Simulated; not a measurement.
# VO2F (Cc): H_O, q = +1, part 2 of 2

How does the lattice of VO2F (Cc) respond to H_O at charge +1, and which states lie at the filling edge? The model is a cell of 64 host atoms with 1 O taken out and 1 H put in.

Plane-wave PAW DFT, PBEsol; relaxation and single points of a defect supercell at fixed charge in a uniform background.

So far: The structure; Geometry, PBEsol.

## (3) Single point on the relaxed structure

Level of this step: plane-wave PAW DFT, PBEsol; single point of a charged defect supercell on the structure relaxed with PBEsol.

The relaxed structure is kept and the sampling changed to a 2×2×2 shifted mesh. This run also reports how far each state near the gap is spread.

The sampling is now a 2×2×2 shifted mesh.

qp1.point/input.yaml

```yaml
crystal:
  checkpoint: "../qp1.relax.run"
  host: checkpoint
total_charge: 1
basis:
  ecutwfc: 420
  xc_grid: 2
hamiltonian:
  xc: pbesol
kpoints:
  mp_grid: { grid: [2, 2, 2], shift: [0.5, 0.5, 0.5] }
scf:
  occupations: { method: fermi_dirac, width: 0.01 }
  max_iter: 60
output:
  forces: true
  eigenvalues: true
  charged_corrections:
    epsilon: [[5.36, 0.0, -1.05], [0.0, 4.78, 0.0], [-1.05, 0.0, 5.39]]
    static_epsilon: [[25.77, 0.0, -18.98], [0.0, 17.42, 0.0], [-18.98, 0.0, 27.15]]
    defect_position: [0.515568, 0.495136, 0.529416]
  eigenstates: { localisation: true }
  populations: true
  band_densities: [{ bands: [v1, v1] }, { bands: [c1, c1] }]
  write_density: true
  write_potential: true
  volumetric_format: npy
  elf: true
checkpoint:
  read: "../qp1.relax.run"
  write: "../qp1.point.run"
  compress: false
  write_wavefunctions: false
  write_every: 100000
```

On the command line:

```
> dft run input.yaml --threads 4 --pin off --max-ram 7536MiB --backend cpu --events-out ev --progress --plain --runs-dir out
```

Numbers of over 12 decimals in the logs are rounded to 6 here.

What it wrote:

```text
[...]
crystal.checkpoint: the structure is that of <dir>, a `relax` run, at its step 9: its result, under pbesol at a charge of 1 e; 64 atoms read, 0 with a starting moment; crystal.structure_sha256 for this input is
[...]
Crystal: 64 atoms, lattice volume = 803.695 Å³
Basis set: ecut = 420 eV, 15709 PW (Γ), exchange–correlation on 144×144×144 points (8 copies of the dense FFT grid, shifted against one another)
Bands: 317, of which v1, the nominal top of the filled ones, is band 253 counted from 1 (252 counted from 0)
Symmetry: 1 space group operations
[...]
k-points: 4 of 8 (time reversal used)
[...]
Stability of the state it starts from, as read at its close in the unpolarized treatment: not read negative (Ritz values of 1 − χ₀K, real part plus size of imaginary part, from 1.1 to 1.2, by its mixing steps under no symmetry)
[...]
iter 1 solved again at ethr=6.13e-7 eV; its pass at ethr=3.10e-3 eV (dr2=3.10e-3 eV) is discarded
[...]
SCF iter  10: F=-76409.725541 eV  HF=-76409.725541 eV  |F-HF|=3.63e-8  |Δ(HF+E_count)|=   1.22e-8  Δρ=2.76e-6  dr2=7.36e-8  ethr=1.98e-11  ⟨swp⟩=8.0  Hψ=6584  notcnv=0
SCF 1 converged in 10 iterations: F = -76409.725541 eV  dr2 = 7.36e-8
[...]
SCF converged after 10 iterations
Free energy (F): -76409.725541 eV
[...]
Internal energy: -76409.725541 eV  (E = F + TS)
E sigma→0 (E₀):  -76409.725541 eV
Fermi energy:    4.250479 eV
[...]
--- Forces (eV/Å), atoms counted from 1 ---
  atom   1  V     -0.09387199     0.00410817     0.02679632
  atom   2  V     -0.09194118     0.02468153     0.01560871
  [... 14 atoms left out ...]
  atom  17  V     -0.04796709     0.01661060     0.01636370
  [... 1 atom left out ...]
  atom  19  O      0.00807988    -0.01878709     0.01010592
  [... 10 atoms left out ...]
  atom  30  H     -0.01048033     0.01489813    -0.01416922
  [... 1 atom left out ...]
  atom  32  F      0.01547854    -0.02244469     0.00453503
  [... 3 atoms left out ...]
  atom  36  O      0.03333438     0.00531287    -0.00180126
  [... 5 atoms left out ...]
  atom  42  V     -0.02813165     0.03162787    -0.02841738
  [... 1 atom left out ...]
  atom  44  O      0.02736547     0.01300161     0.00755119
  atom  45  O      0.01956917    -0.02399857     0.00017258
  [... 2 atoms left out ...]
  atom  48  F      0.01035316    -0.01570721     0.01084751
  [... 12 atoms left out ...]
  atom  61  O      0.04792616    -0.00468368     0.00423055
  [... 3 atoms left out ...]
  max |Σ_I F_I| component: 1.98e-4 eV/Å
[...]
F Makov-Payne    = n/a  (the rows are of the electrons' constant alone; dft place-levels tells what screens the charge)
[...]
--- Band table (eV) ---
[...]
[... further k-points left out ...]
--- Löwdin populations: 64 sites ---
  site symbol       q [e]
     0      V     11.5775
     1      V     11.5739
  [... 14 atoms left out ...]
    16      V     11.6133
  [... 1 atom left out ...]
    18      O      6.3721
  [... 10 atoms left out ...]
    29      H      1.2359
  [... 1 atom left out ...]
    31      F      7.4529
  [... 3 atoms left out ...]
    35      O      6.4519
  [... 5 atoms left out ...]
    41      V     11.5918
  [... 1 atom left out ...]
    43      O      6.4614
    44      O      6.3317
  [... 2 atoms left out ...]
    47      F      7.4438
  [... 12 atoms left out ...]
    60      O      6.4156
  [... 3 atoms left out ...]
  spilling = 0.003019 (of n_electrons = 506.000000)
--- Band densities, each state counted as filled ---
  window                                       electrons  max residual (eV)  cut levels
  bands: [v1, v1]                               2.000000             3.2e-9           0
  bands: [c1, c1]                               2.000000             9.2e-5           0
```

Wall time 1.8 min (4 threads of Arm Neoverse V1, shared host); peak memory 4.5 GiB.

Under PBEsol at a 2×2×2 shifted mesh the largest force component on this structure is 0.12 eV/Å, so it isn't at rest in these settings.

States next to the filling edge at the first k-point, on the run's own zero (eigenstates.tsv). The participation number counts the atoms that a state is spread over, of 64; bands count from 0.

```csv
spin,band,energy (eV),occupation,participation,largest share on,share
both,247,3.234,2.00,22.2,O12,0.12
both,248,3.260,2.00,24.0,O6,0.07
both,249,3.280,2.00,26.8,O11,0.07
both,250,3.300,2.00,25.8,O4,0.08
both,251,3.371,2.00,27.9,O11,0.06
both,252,3.435,2.00,30.9,O6,0.05
both,253,4.910,0.00,6.4,V25,0.27
both,254,5.404,0.00,9.6,V18,0.17
both,255,5.494,0.00,14.7,V58,0.09
both,256,5.603,0.00,14.3,V58,0.10
both,257,5.743,0.00,6.9,V42,0.28
```

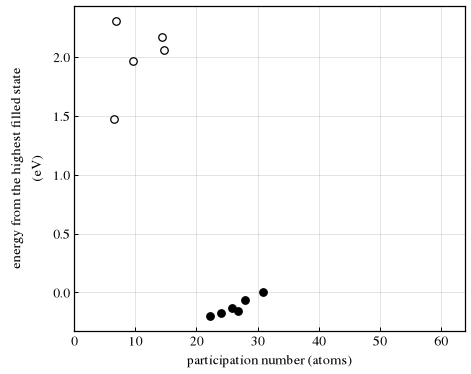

States next to the filling edge at the first k-point: energy against spread. Filled marks are occupied, open marks empty.

Under PBEsol at the first k-point of a 2×2×2 shifted mesh, the highest filled state is spread over 31 of 64 atoms, and the lowest empty one, 1.48 eV above it, is spread over 6 of 64 atoms.

Löwdin populations of the atoms near the centre, and their excess over far atoms of the same element, which can also hold differences between inequivalent host sites (the log counts sites from 0):

```csv
atom,distance from the centre (Å),electrons,excess
H30,0.15,1.236,-
V42,1.78,11.592,0.014
V17,1.84,11.613,0.035
O45,2.41,6.332,-0.093
O19,2.45,6.372,-0.052
F48,2.48,7.444,-0.004
O44,2.50,6.461,0.037
O36,2.52,6.452,0.027
```

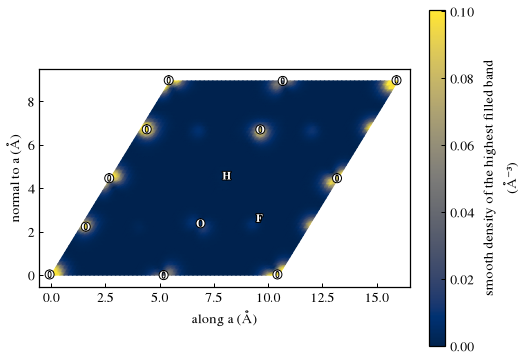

Smooth density of the highest filled band in the ab plane at fractional z = 0.529, through the centre, with atoms of O and H and F within 0.45 Å of it.

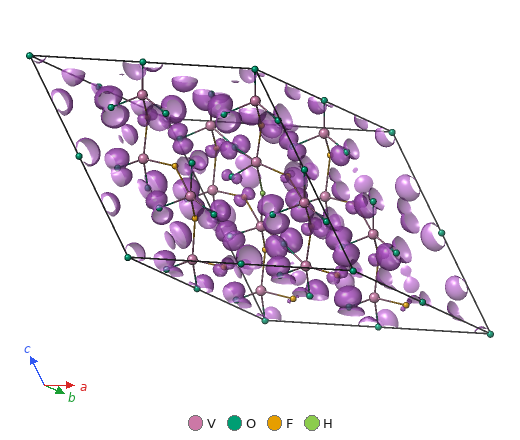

Surface of smooth density of the highest filled band = 0.0096 Å⁻³, which holds about 70 % of the integral of its size. Bonds to atoms that aren't drawn are left out.

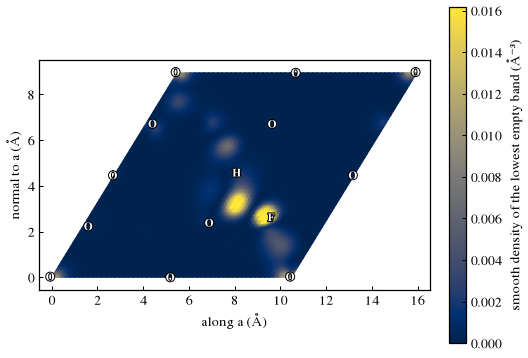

Smooth density of the lowest empty band in the ab plane at fractional z = 0.529, through the centre, with atoms of O and H and F within 0.45 Å of it.

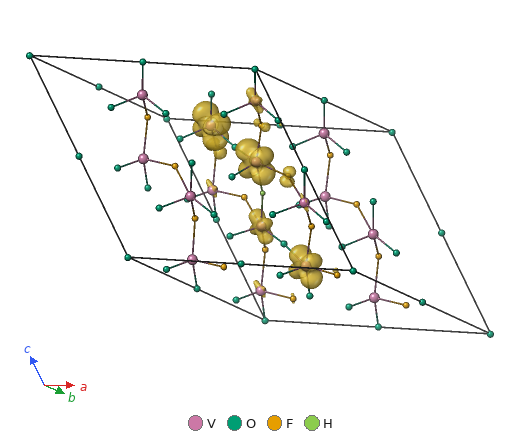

Surface of smooth density of the lowest empty band = 0.036 Å⁻³, which holds about 70 % of the integral of its size. Bonds to atoms that aren't drawn are left out.

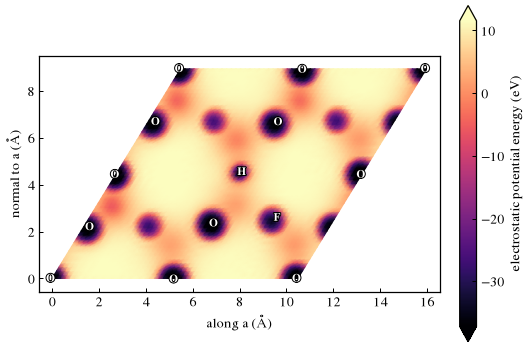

Electrostatic potential energy in the ab plane at fractional z = 0.529, through the centre, with atoms of O and H and F within 0.45 Å of it. With pseudopotentials it is smooth inside the atoms' cores, unlike the true potential.

## (4) Results

| Item | Value |
| --- | --- |
| charge | +1 |
| total moment | none, the run has no spin polarisation |
| energy gained in the first finished relaxation of this state as set up | 2.10 eV, from the randomly displaced start |
| largest displacement from the ideal sites | 0.21 Å |
| neighbours of H30 | V 1.79, V 1.84, F 2.47, O 2.49, F 2.49, O 2.52, O 2.54, O 2.54, O 2.56, O 2.56 Å |
| move of H30 off its site | 0.16 Å |
| highest filled state at the first k-point | spread over 31 of 64 atoms |
| lowest empty state at the first k-point | 1.48 eV above it, spread over 6 of 64 atoms |

At charge +1 the cell relaxes by 2.10 eV from its start (a figure that depends in part on that start) in its first finished relaxation; after the last one (PBEsol) atoms stand up to 0.21 Å from the ideal sites; at the first k-point the highest filled state is spread over 31 of 64 atoms and the lowest empty one lies 1.48 eV above it. The energy fell by 2.103 eV from the randomly displaced start; against the sites as typed, O19 ends farthest off, by 0.21 Å, once the mean shift is taken out. What this leaves open: PBEsol makes the gap too small and tends to spread out bound carriers; force components of up to 0.12 eV/Å remain in a run at the final settings.

[Logs are printed without paths, hosts, clocks, repeated set-up lines and the standing remarks that a program may print on its own settings, such as how far it seeks lower states.]

[Hosts, paths, dates, database ids (printed as entryN), source tags and the programs' standing remarks are cut or masked in the printed files.]

[A defect's name tells the site on which it was built; relaxed atoms can leave that site.]

[For some hosts the program warned that the k-mesh of the response run may be too coarse for force constants and the static dielectric constant; such warnings are not shown here.]
